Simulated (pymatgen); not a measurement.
# Reading strain from powder lines: MnO₂

MnO₂, cubic, space group Fd3̄m (No. 227), with a = 8.040 Å (computed by DFT). Kinematic patterns for X-rays of 0.2054 Å, computed for this cell and for copies with all axes scaled by −1.0 % and +2.0 %.

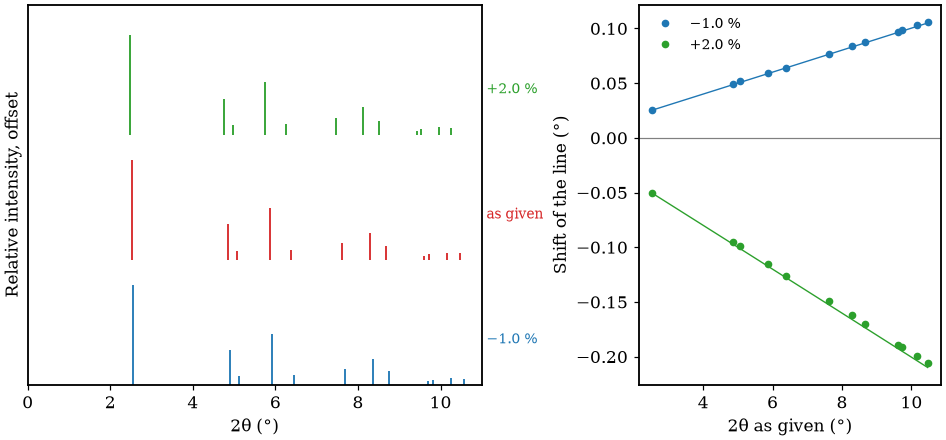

When every axis grows by 2.0 %, (111) at 2.54° moves by −0.05° and (551) at 10.47° by −0.21°. Differentiating Bragg's law gives Δ(2θ) = −2 tan θ · Δd/d (the curves on the right), so the same strain shifts lines at high angles most. That's why lattice constants are best taken from them.

Wall times of the underlying runs (pymatgen, X-ray powder pattern, MnO2): 3 runs, 1.4 to 1.5 s each, on 1 thread of Arm Neoverse V2, shared host.
